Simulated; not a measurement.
# Charge state 0 of H_O in GaBO3 (R-3c)

One charge state (0) of a hydrogen on a lattice site in GaBO3 (R-3c), run in a cell of 80 host atoms with 1 O taken out and 1 H put in.

Method: plane-wave PAW DFT, PBEsol; relaxation and single points of a defect supercell.

### Step 1. Set-up

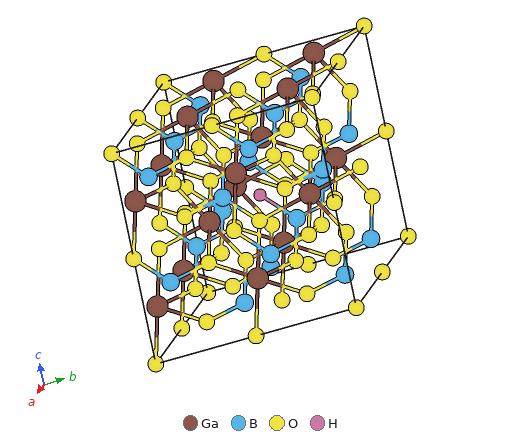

The cell as given, slightly off an axis (gallium brown, boron blue, oxygen yellow, hydrogen pink). Bonds to atoms that aren't drawn are left out. Some periodic images of atoms are drawn too.

The cell holds 80 atoms: 16 Ga, 16 B, 47 O and 1 H. Its edges and angles: a = 10.832 Å, b = 10.832 Å, c = 10.832 Å, α = 50.1°, β = 50.1°, γ = 50.1°. It derives from GaBO3 (space group R-3c). Nearest the centre at fractional (0.625, 0.474, 0.276): H46 at 0.00 Å, B63 at 1.38 Å, Ga72 at 1.99 Å, Ga41 at 1.99 Å, O77 at 2.39 Å, O25 at 2.39 Å, O68 at 2.75 Å, O28 at 2.75 Å.

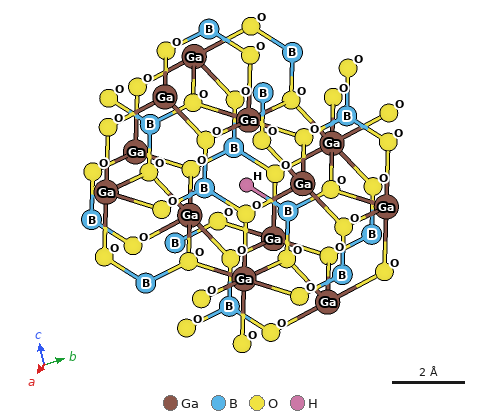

The atoms within 5 Å of the centre.

The host's dielectric constants go in as inputs: (3.90, 3.90, 3.48) for the electrons alone, (10.39, 10.39, 11.08) with the ions, from a response run on this crystal (DFPT, PBEsol) at that run's own cell.

The cell's shortest repeat is 9.2 Å.

The total moment is held at 1 μB.

### Step 2. Geometry, PBEsol

Each atom starts 0.05 Å or so off its site in a random direction: a symmetric start keeps its symmetry, and would miss off-centre moves and Jahn–Teller distortions. Forces are taken at one point at (¼, ¼, ¼). The electron count is odd, so at least one spin is unpaired; this run locks the moment at 1 μB.

File q0_M1.relax/input.yaml:

```yaml
crystal:
  lattice:
    - [4.58490462, 2.64709591, 9.44984534]
    - [-4.58490462, 2.64709591, 9.44984534]
    - [0.0, -5.29419183, 9.44984534]
  atoms:
    - { symbol: Ga, position: [0.25, 0.25, 0.25] }
    - { symbol: Ga, position: [0.0, 0.0, 0.0] }
    - { symbol: B, position: [0.125, 0.125, 0.125] }
    - { symbol: B, position: [0.375, 0.375, 0.375] }
    - { symbol: O, position: [0.47446154, 0.27553846, 0.125] }
    - { symbol: O, position: [0.125, 0.47446154, 0.27553846] }
    - { symbol: O, position: [0.27553846, 0.125, 0.47446154] }
    - { symbol: O, position: [0.375, 0.02553846, 0.22446154] }
    - { symbol: O, position: [0.22446154, 0.375, 0.02553846] }
    - { symbol: O, position: [0.02553846, 0.22446154, 0.375] }
    - { symbol: Ga, position: [0.25, 0.25, 0.75] }
    - { symbol: Ga, position: [0.0, 0.0, 0.5] }
    - { symbol: B, position: [0.125, 0.125, 0.625] }
    - { symbol: B, position: [0.375, 0.375, 0.875] }
    - { symbol: O, position: [0.47446154, 0.27553846, 0.625] }
    - { symbol: O, position: [0.125, 0.47446154, 0.77553846] }
    - { symbol: O, position: [0.27553846, 0.125, 0.97446154] }
    - { symbol: O, position: [0.375, 0.02553846, 0.72446154] }
    - { symbol: O, position: [0.22446154, 0.375, 0.52553846] }
    - { symbol: O, position: [0.02553846, 0.22446154, 0.875] }
    - { symbol: Ga, position: [0.25, 0.75, 0.25] }
    - { symbol: Ga, position: [0.0, 0.5, 0.0] }
    - { symbol: B, position: [0.125, 0.625, 0.125] }
    - { symbol: B, position: [0.375, 0.875, 0.375] }
    - { symbol: O, position: [0.47446154, 0.77553846, 0.125] }
    - { symbol: O, position: [0.125, 0.97446154, 0.27553846] }
    - { symbol: O, position: [0.27553846, 0.625, 0.47446154] }
    - { symbol: O, position: [0.375, 0.52553846, 0.22446154] }
    - { symbol: O, position: [0.22446154, 0.875, 0.02553846] }
    - { symbol: O, position: [0.02553846, 0.72446154, 0.375] }
    - { symbol: Ga, position: [0.25, 0.75, 0.75] }
    - { symbol: Ga, position: [0.0, 0.5, 0.5] }
    - { symbol: B, position: [0.125, 0.625, 0.625] }
    - { symbol: B, position: [0.375, 0.875, 0.875] }
    - { symbol: O, position: [0.47446154, 0.77553846, 0.625] }
    - { symbol: O, position: [0.125, 0.97446154, 0.77553846] }
    - { symbol: O, position: [0.27553846, 0.625, 0.97446154] }
    - { symbol: O, position: [0.375, 0.52553846, 0.72446154] }
    - { symbol: O, position: [0.22446154, 0.875, 0.52553846] }
    - { symbol: O, position: [0.02553846, 0.72446154, 0.875] }
    - { symbol: Ga, position: [0.75, 0.25, 0.25] }
    - { symbol: Ga, position: [0.5, 0.0, 0.0] }
    - { symbol: B, position: [0.625, 0.125, 0.125] }
    - { symbol: B, position: [0.875, 0.375, 0.375] }
    - { symbol: O, position: [0.97446154, 0.27553846, 0.125] }
    - { symbol: H, position: [0.625, 0.47446154, 0.27553846] }
    - { symbol: O, position: [0.77553846, 0.125, 0.47446154] }
    - { symbol: O, position: [0.875, 0.02553846, 0.22446154] }
    - { symbol: O, position: [0.72446154, 0.375, 0.02553846] }
    - { symbol: O, position: [0.52553846, 0.22446154, 0.375] }
    - { symbol: Ga, position: [0.75, 0.25, 0.75] }
    - { symbol: Ga, position: [0.5, 0.0, 0.5] }
    - { symbol: B, position: [0.625, 0.125, 0.625] }
    - { symbol: B, position: [0.875, 0.375, 0.875] }
    - { symbol: O, position: [0.97446154, 0.27553846, 0.625] }
    - { symbol: O, position: [0.625, 0.47446154, 0.77553846] }
    - { symbol: O, position: [0.77553846, 0.125, 0.97446154] }
    - { symbol: O, position: [0.875, 0.02553846, 0.72446154] }
    - { symbol: O, position: [0.72446154, 0.375, 0.52553846] }
    - { symbol: O, position: [0.52553846, 0.22446154, 0.875] }
    - { symbol: Ga, position: [0.75, 0.75, 0.25] }
    - { symbol: Ga, position: [0.5, 0.5, 0.0] }
    - { symbol: B, position: [0.625, 0.625, 0.125] }
    - { symbol: B, position: [0.875, 0.875, 0.375] }
    - { symbol: O, position: [0.97446154, 0.77553846, 0.125] }
    - { symbol: O, position: [0.625, 0.97446154, 0.27553846] }
    - { symbol: O, position: [0.77553846, 0.625, 0.47446154] }
    - { symbol: O, position: [0.875, 0.52553846, 0.22446154] }
    - { symbol: O, position: [0.72446154, 0.875, 0.02553846] }
    - { symbol: O, position: [0.52553846, 0.72446154, 0.375] }
    - { symbol: Ga, position: [0.75, 0.75, 0.75] }
    - { symbol: Ga, position: [0.5, 0.5, 0.5] }
    - { symbol: B, position: [0.625, 0.625, 0.625] }
    - { symbol: B, position: [0.875, 0.875, 0.875] }
    - { symbol: O, position: [0.97446154, 0.77553846, 0.625] }
    - { symbol: O, position: [0.625, 0.97446154, 0.77553846] }
    - { symbol: O, position: [0.77553846, 0.625, 0.97446154] }
    - { symbol: O, position: [0.875, 0.52553846, 0.72446154] }
    - { symbol: O, position: [0.72446154, 0.875, 0.52553846] }
    - { symbol: O, position: [0.52553846, 0.72446154, 0.875] }
  host:
    repeats: [2, 2, 2]
    atoms:
      - { symbol: Ga, position: [0.5, 0.5, 0.5] }
      - { symbol: Ga, position: [0.0, 0.0, 0.0] }
      # ... 8 more atoms of the perfect host
basis:
  ecutwfc: 420
  xc_grid: 2
hamiltonian:
  xc: pbesol
kpoints:
  mp_grid: { grid: [1, 1, 1], shift: [0.25, 0.25, 0.25] }
magnetization:
  spin_polarized: true
  initial_magnetization: 1
  spin_locking: { lock_magnetization: hard }
scf:
  occupations: { method: fixed }
  max_iter: 80
output:
  forces: true
  charged_corrections:
    epsilon: [3.9, 3.9, 3.48]
    static_epsilon: [10.39, 10.39, 11.08]
    defect_position: [0.625, 0.474462, 0.275538]
relax:
  f_tol: 0.02
  max_steps: 80
  random_displacement: { amplitude: 0.05, seed: 3140 }
checkpoint:
  write: "../q0_M1.relax.run"
  compress: false
  write_wavefunctions: true
  write_every: 100000
```

Run with:

```bash
$ dft run input.yaml --threads 4 --pin off --max-ram 7536MiB --backend cpu --events-out ev --progress --plain --runs-dir out
```

Numbers of over 12 decimals in the logs are rounded to 6 here.

Output:

```text
[... repeated set-up lines and file paths are left out, and long positions are rounded to six places ...]
Engine: dft, aarch64-unknown-linux-gnu
Pseudopotentials: kind: paw
Pseudopotential: Ga, paw, valence charge 13, recommended cutoff 420 eV (normal), Ga.paw
Pseudopotential: B, paw, valence charge 3, recommended cutoff 420 eV (normal), B.paw
Pseudopotential: O, paw, valence charge 6, recommended cutoff 420 eV (normal), O.paw
Pseudopotential: H, paw, valence charge 1, recommended cutoff 420 eV (normal), H.paw
Functional definition: PBEsol
  exchange = pbesol_x
  correlation = pbesol_c
Crystal: 80 atoms, lattice volume = 688.139 Å³
Basis set: ecut = 420 eV, 13447 PW (Γ), exchange–correlation on 150×150×150 points (8 copies of the dense FFT grid, shifted against one another)
Bands: 350, of which v1, the nominal top of the filled ones, is band 270 counted from 1 (269 counted from 0)
Symmetry: 1 space group operations
k-points: 1
Non-local potential: Ga, projectors of the file, l = 0: 2, l = 1: 2, l = 2: 3, l = 3: 1
Non-local potential: B, projectors of the file, l = 0: 2, l = 1: 2, l = 2: 1
Non-local potential: O, projectors of the file, l = 0: 2, l = 1: 2, l = 2: 1
Non-local potential: H, projectors of the file, l = 0: 2, l = 1: 1
PAW form: soft (Blöchl's): semilocal exchange-correlation on the pseudo side does not see the compensation charge
PAW frozen core: Ga, regenerated for the run's functional, and the local potential with it (the file was generated under x = pbe(κ = 0.804, μ = 0.219515), c = pbe(β = 0.066725))
PAW frozen core: B, regenerated for the run's functional, and the local potential with it (the file was generated under x = pbe(κ = 0.804, μ = 0.219515), c = pbe(β = 0.066725))
PAW frozen core: O, regenerated for the run's functional, and the local potential with it (the file was generated under x = pbe(κ = 0.804, μ = 0.219515), c = pbe(β = 0.066725))
PAW one-centre angular grid: Ga, 590 points (default); XC on 64 Gauss nodes
PAW one-centre angular grid: B, 110 points (default); XC on 64 Gauss nodes
PAW one-centre angular grid: O, 110 points (default); XC on 64 Gauss nodes
PAW one-centre angular grid: H, 110 points (default); XC on 64 Gauss nodes
Initial density: superposition of atomic densities (chi_scale 0.1, normalization cell, long waves kept (reshape's long-wave potential 0.32 eV rms))
Starting moments: Σ|m| = 1 μB on 80 of 80 sites
Initial wavefunctions: pseudopotential atomic-orbital guess
Functional: x = pbesol(κ = 0.804, μ = 0.123457), c = pbesol(β = 0.046)
SCF iter   1: F=—  HF=-88778.640859 eV  |F-HF|=—  |Δ(HF+E_count)|=         —  Δρ=6.44e-2 (↑6.26e-2 ↓6.44e-2)  dr2=6.18e1  dr2_m=9.69e-2  M=1.000 μB ∫|m|=1.061 μB  β_m=0.30  ethr=3.10e-3  ⟨swp⟩=5.0  Hψ=1950  notcnv=0  defer=156
preconditioner: auto → Resta (q_TF=auto, 2.619 Å⁻¹)  ε∞=3.9  [insulator: Δε(μ)=0.233 eV  Ē_g=19.389 eV  n_scr=210 (ndim 8)  ℏωp=32.9 eV  f_vac=0.000  ε∞_Penn≈3.9]
spin=Collinear: Resta preconditioning applied to the charge; magnetization (m = ρ↑ − ρ↓) channel mixes plain (no charge-response kernel on spin).
SCF iter   2: F=—  HF=-88764.774948 eV  |F-HF|=—  |Δ(HF+E_count)|=    1.39e1  Δρ=4.14e-2 (↑4.01e-2 ↓4.14e-2)  dr2=2.49e1  dr2_m=4.23e-2  M=1.000 μB ∫|m|=1.061 μB  β_m=0.53  ethr=3.10e-3  ⟨swp⟩=2.0  Hψ=1173  notcnv=0  defer=153
SCF iter   3: F=—  HF=-88755.566937 eV  |F-HF|=—  |Δ(HF+E_count)|=    9.21e0  Δρ=9.65e-3 (↑9.63e-3 ↓9.65e-3)  dr2=1.81e0  dr2_m=1.65e-2  M=1.000 μB ∫|m|=1.097 μB  β_m=0.59  ethr=3.10e-3  ⟨swp⟩=3.0  Hψ=994  notcnv=0  defer=157
SCF iter   4: F=—  HF=-88755.153349 eV  |F-HF|=—  |Δ(HF+E_count)|=   4.14e-1  Δρ=3.66e-3 (↑3.66e-3 ↓2.48e-3)  dr2=2.93e-1  dr2_m=1.01e-2  M=1.000 μB ∫|m|=1.094 μB  β_m=0.62  ethr=3.36e-4  ⟨swp⟩=2.5  Hψ=1086  notcnv=0  defer=156
SCF iter   5: F=—  HF=-88755.184862 eV  |F-HF|=—  |Δ(HF+E_count)|=   3.15e-2  Δρ=3.05e-3 (↑3.05e-3 ↓1.51e-3)  dr2=1.59e-1  dr2_m=1.01e-2  M=1.000 μB ∫|m|=1.111 μB  β_m=0.67  ethr=5.44e-5  ⟨swp⟩=3.0  Hψ=1022  notcnv=0  defer=157
SCF iter   6: F=—  HF=-88755.194991 eV  |F-HF|=—  |Δ(HF+E_count)|=   1.01e-2  Δρ=2.15e-3 (↑2.15e-3 ↓6.61e-4)  dr2=9.10e-2  dr2_m=6.51e-3  M=1.000 μB ∫|m|=1.110 μB  β_m=0.55  ethr=2.95e-5  ⟨swp⟩=3.0  Hψ=1028  notcnv=0  defer=157
SCF iter   7: F=—  HF=-88755.194872 eV  |F-HF|=—  |Δ(HF+E_count)|=   1.19e-4  Δρ=1.30e-3 (↑1.30e-3 ↓2.65e-4)  dr2=3.55e-2  dr2_m=2.50e-3  M=1.000 μB ∫|m|=1.100 μB  β_m=0.45  ethr=1.69e-5  ⟨swp⟩=3.5  Hψ=812  notcnv=0  defer=157
SCF iter   8: F=—  HF=-88755.193721 eV  |F-HF|=—  |Δ(HF+E_count)|=   1.15e-3  Δρ=8.45e-4 (↑8.45e-4 ↓1.65e-4)  dr2=1.51e-2  dr2_m=1.05e-3  M=1.000 μB ∫|m|=1.101 μB  β_m=0.57  ethr=6.60e-6  ⟨swp⟩=2.0  Hψ=549  notcnv=0  defer=157
SCF iter   9: F=—  HF=-88755.193121 eV  |F-HF|=—  |Δ(HF+E_count)|=   6.00e-4  Δρ=9.58e-5 (↑9.58e-5 ↓5.63e-5)  dr2=1.91e-4  dr2_m=1.01e-5  M=1.000 μB ∫|m|=1.103 μB  β_m=0.75  ethr=2.80e-6  ⟨swp⟩=2.5  Hψ=551  notcnv=0  defer=157
SCF iter  10: F=—  HF=-88755.194300 eV  |F-HF|=—  |Δ(HF+E_count)|=   1.18e-3  Δρ=6.07e-5 (↑6.07e-5 ↓2.39e-5)  dr2=6.65e-5  dr2_m=4.85e-6  M=1.000 μB ∫|m|=1.103 μB  β_m=0.68  ethr=3.54e-8  ⟨swp⟩=2.0  Hψ=1057  notcnv=0  defer=155
SCF iter  11: F=—  HF=-88755.194301 eV  |F-HF|=—  |Δ(HF+E_count)|=   1.27e-6  Δρ=1.40e-5 (↑1.40e-5 ↓8.18e-6)  dr2=3.27e-6  dr2_m=2.57e-7  M=1.000 μB ∫|m|=1.104 μB  β_m=0.66  ethr=1.86e-9  ⟨swp⟩=2.0  Hψ=2150  notcnv=0
SCF iter  12: F=—  HF=-88755.194301 eV  |F-HF|=—  |Δ(HF+E_count)|=   5.49e-8  Δρ=7.96e-6 (↑7.96e-6 ↓2.97e-6)  dr2=1.19e-6  dr2_m=9.12e-8  M=1.000 μB ∫|m|=1.104 μB  β_m=0.72  ethr=6.07e-10  ⟨swp⟩=3.0  Hψ=1466  notcnv=0
SCF iter  13: F=-88755.194301 eV  HF=-88755.194301 eV  |F-HF|=1.56e-7  |Δ(HF+E_count)|=   3.14e-8  Δρ=3.89e-6 (↑3.89e-6 ↓1.57e-6)  dr2=2.27e-7  dr2_m=1.84e-8  M=1.000 μB ∫|m|=1.104 μB  ethr=2.21e-10  ⟨swp⟩=2.0  Hψ=1247  notcnv=0
SCF 1 converged in 13 iterations: F = -88755.194301 eV  dr2 = 2.27e-7
  greatest PAW one-centre occupation: 0.998 electrons in one spin orbital (limit 2), on the Ga atom at site 71 (counted from 0), in its partial waves of l = 2
relax step   1: F+E_penalty+E_count = -88755.19430089 eV  Δ(F+E_penalty+E_count) = +0.000e0 eV  max|allowed force component| = 3.235e0 eV/Å  Δτ_max = 0.0000 Å  (13 SCF iters, dr2 threshold 1.00e-5 eV, accepted)
[... the SCF cycles and remarks between the steps are left out from here to the last step ...]
relax step   2: F+E_penalty+E_count = -88757.12097778 eV  Δ(F+E_penalty+E_count) = -1.927e0 eV  max|allowed force component| = 1.531e0 eV/Å  Δτ_max = 0.0844 Å  (7 SCF iters, dr2 threshold 1.00e-4 eV, accepted)
relax step   3: F+E_penalty+E_count = -88757.90175441 eV  Δ(F+E_penalty+E_count) = -7.808e-1 eV  max|allowed force component| = 2.504e-1 eV/Å  Δτ_max = 0.1309 Å  (7 SCF iters, dr2 threshold 1.00e-4 eV, accepted)
relax step   4: F+E_penalty+E_count = -88757.93174386 eV  Δ(F+E_penalty+E_count) = -2.999e-2 eV  max|allowed force component| = 2.121e-1 eV/Å  Δτ_max = 0.0884 Å  (7 SCF iters, dr2 threshold 3.92e-6 eV, accepted)
relax step   5: F+E_penalty+E_count = -88757.95019487 eV  Δ(F+E_penalty+E_count) = -1.845e-2 eV  max|allowed force component| = 1.246e-1 eV/Å  Δτ_max = 0.0713 Å  (6 SCF iters, dr2 threshold 2.81e-6 eV, accepted)
relax step   6: F+E_penalty+E_count = -88757.95802530 eV  Δ(F+E_penalty+E_count) = -7.830e-3 eV  max|allowed force component| = 3.017e-2 eV/Å  Δτ_max = 0.0144 Å  (5 SCF iters, dr2 threshold 5.35e-6 eV, accepted)
SCF iter   1: F=—  HF=-88757.957817 eV  |F-HF|=—  |Δ(HF+E_count)|=         —  Δρ=3.68e-4 (↑3.68e-4 ↓3.21e-4)  dr2=1.49e-3  dr2_m=7.53e-5  M=1.000 μB ∫|m|=1.135 μB  β_m=0.30  ethr=2.08e-6  ⟨swp⟩=5.0  Hψ=1414  notcnv=0  defer=157
SCF iter   2: F=—  HF=-88757.957609 eV  |F-HF|=—  |Δ(HF+E_count)|=   2.08e-4  Δρ=2.55e-4 (↑2.55e-4 ↓2.25e-4)  dr2=7.11e-4  dr2_m=3.43e-5  M=1.000 μB ∫|m|=1.135 μB  β_m=0.62  ethr=2.76e-7  ⟨swp⟩=2.0  Hψ=949  notcnv=0  defer=157
SCF iter   3: F=—  HF=-88757.957465 eV  |F-HF|=—  |Δ(HF+E_count)|=   1.44e-4  Δρ=3.51e-5 (↑3.51e-5 ↓3.38e-5)  dr2=2.69e-5  dr2_m=3.79e-7  M=1.000 μB ∫|m|=1.135 μB  β_m=0.61  ethr=1.32e-7  ⟨swp⟩=2.0  Hψ=1000  notcnv=0  defer=152
SCF iter   4: F=—  HF=-88757.958550 eV  |F-HF|=—  |Δ(HF+E_count)|=   1.08e-3  Δρ=1.39e-5 (↑1.38e-5 ↓1.39e-5)  dr2=3.44e-6  dr2_m=7.91e-8  M=1.000 μB ∫|m|=1.135 μB  β_m=0.79  ethr=4.99e-9  ⟨swp⟩=2.0  Hψ=1064  notcnv=0  defer=149
SCF iter   5: F=—  HF=-88757.958550 eV  |F-HF|=—  |Δ(HF+E_count)|=   2.24e-7  Δρ=3.77e-6 (↑3.69e-6 ↓3.77e-6)  dr2=2.96e-7  dr2_m=1.57e-9  M=1.000 μB ∫|m|=1.135 μB  β_m=0.76  ethr=6.39e-10  ⟨swp⟩=2.0  Hψ=992  notcnv=0  defer=149
SCF iter   6: F=-88757.958550 eV  HF=-88757.958550 eV  |F-HF|=3.47e-8  |Δ(HF+E_count)|=   3.98e-8  Δρ=1.63e-6 (↑1.51e-6 ↓1.63e-6)  dr2=5.04e-8  dr2_m=4.64e-10  M=1.000 μB ∫|m|=1.135 μB  ethr=1.86e-11  ⟨swp⟩=4.0  Hψ=2018  notcnv=0
SCF 7 converged in 6 iterations: F = -88757.958550 eV  dr2 = 5.04e-8
relax step   7: F+E_penalty+E_count = -88757.95854968 eV  Δ(F+E_penalty+E_count) = -5.244e-4 eV  max|allowed force component| = 1.673e-2 eV/Å  Δτ_max = 0.0067 Å  (6 SCF iters, accepted)
NSCF: frozen V_eff on 1 k-points
the band table was solved once a step of the walk had ended and its energy, with any forces and stress, was formed, with the checks that follow a solve (2917 applications of the Hamiltonian). They found nothing against the state; [...]
SCF converged after 6 iterations
Stability checked in part: among states of this total moment the steps that led to this state did not find it unstable. No probe was made; neither looks for a lower state of another moment (fixed_total_moment; see scf.lower_state_search)
Magnetization: 1.0000 μB (270.0000 up, 269.0000 down)
Absolute magnetization: 1.0461 μB (∫|ρ↑−ρ↓|, with the PAW one-centre terms)
Spin contamination: 0.0002 ħ² per cell (⟨S²⟩ above its minimum at these occupations)
Per-site moments (μB) at R_I (Å): [(0.010512, 0.815237), (0.00906664, 0.809000), (0.00217891, 0.569114), [... 77 left out ...]
Free energy (F): -88757.958550 eV
Harris-Foulkes:  -88757.958550 eV  (|F-HF|=3.47e-8)
Internal energy: -88757.958550 eV  (E = F + TS)
E sigma→0 (E₀):  -88757.958550 eV
Fermi energy:    11.688158 (↑ 11.688158, ↓ 7.481724) eV
--- Per-component energies (eV) ---
  E_band       = -604.804675
  E_kinetic    = 10953.820754
  E_local      = -44514.294013  (includes V_loc(G=0)·N_el)
  E_nonlocal   = 9437.838910
  E_hartree    = 19027.208484
  E_xc         = -5003.710994
  E_vxc        = -5904.918490  (∫ρ·V_xc dr)
  E_paw        = -39764.112586  (= ΣΔE_a)
  E_vpaw       = -8631.782616  (= ΣTr[D̂ρ^β])
  E_aug_tail   = 0.114950  (compensation charges beyond the density's cutoff)
  E_ewald      = -38910.525606
  E_core_change = 15.701552  (= ΣΔE_core)
  E_smearing   = -0.000000  (= −TS)
  E_closure    = -0.000000  (closes the sum)
  Σ components = -88757.958550   (vs F -88757.958550, Δ=0.00e0)
--- Forces (eV/Å), atoms counted from 1 ---
  atom   1  Ga     0.00012591     0.00050918    -0.00110095
  atom   2  Ga    -0.00192980    -0.00044521     0.00057832
  [... 22 atoms left out ...]
  atom  25  O      0.00390124    -0.00060263    -0.00584912
  [... 1 atom left out ...]
  atom  27  O      0.00477826     0.00141310     0.00524687
  atom  28  O      0.00025347    -0.00212314     0.00251073
  [... 12 atoms left out ...]
  atom  41  Ga     0.00044102    -0.00859129     0.00102430
  [... 3 atoms left out ...]
  atom  45  O      0.00019874    -0.00081052     0.00242734
  atom  46  H      0.00390995    -0.00220682     0.01126750
  [... 16 atoms left out ...]
  atom  63  B      0.00206867     0.01228419    -0.01673447
  [... 4 atoms left out ...]
  atom  68  O     -0.00019644    -0.00318034     0.00428485
  [... 3 atoms left out ...]
  atom  72  Ga     0.00423258    -0.00138935    -0.00392077
  [... 4 atoms left out ...]
  atom  77  O     -0.00133708    -0.00373111    -0.00842376
  [... 3 atoms left out ...]
  max |Σ_I F_I| component: 6.02e-5 eV/Å
--- Band table (eV) ---
  k-point 0 ↑: bands = ["-12.4029", "-12.0690", "-11.6196", "-11.5564", [... 342 left out ...] "20.2440", "20.4120", "20.5112", "20.5342"]
  k-point 0 ↓: bands = ["-12.3908", "-12.0572", "-11.6090", "-11.5461", [... 342 left out ...] "20.2778", "20.4484", "20.5458", "20.5687"]
--- Relaxed structure (7 steps of the walk, 7 accepted, 0 SCFs on fresh bases) ---
  F+E_penalty+E_count = -88757.95854968 eV   max|allowed force component| = 1.673e-2 eV/Å
  atoms:
    - { symbol: Ga, position: [0.249164, 0.249355, 0.252364] }
    - { symbol: Ga, position: [0.002505, -0.002051, -0.003384] }
    [... 22 atoms left out ...]
    - { symbol: O, position: [0.473906, 0.780501, 0.119859] }
    [... 1 atom left out ...]
    - { symbol: O, position: [0.278972, 0.625884, 0.472212] }
    - { symbol: O, position: [0.383305, 0.525608, 0.224432] }
    [... 12 atoms left out ...]
    - { symbol: Ga, position: [0.760271, 0.230929, 0.245309] }
    [... 3 atoms left out ...]
    - { symbol: O, position: [0.970744, 0.277842, 0.124223] }
    - { symbol: H, position: [0.624565, 0.500166, 0.249332] }
    [... 16 atoms left out ...]
    - { symbol: B, position: [0.624915, 0.636356, 0.113775] }
    [... 4 atoms left out ...]
    - { symbol: O, position: [0.866351, 0.525551, 0.224553] }
    [... 3 atoms left out ...]
    - { symbol: Ga, position: [0.489701, 0.504721, 0.519208] }
    [... 4 atoms left out ...]
    - { symbol: O, position: [0.775996, 0.630645, 0.969648] }
    [... 3 atoms left out ...]
```

Run time: 2.4 min. Hardware: 4 threads of Arm Neoverse V2, shared host; peak memory 3 GiB.

(Part 1 of 2 ends here.)

[Logs are printed without paths, hosts, clocks, repeated set-up lines and the standing remarks that a program may print on its own settings, such as how far it seeks lower states.]

[Hosts, paths, dates, database ids (printed as entryN), source tags and the programs' standing remarks are cut or masked in the printed files.]

[A defect's name tells the site on which it was built; relaxed atoms can leave that site.]

[For some hosts the program warned that the k-mesh of the response run may be too coarse for force constants and the static dielectric constant; such warnings are not shown here.]
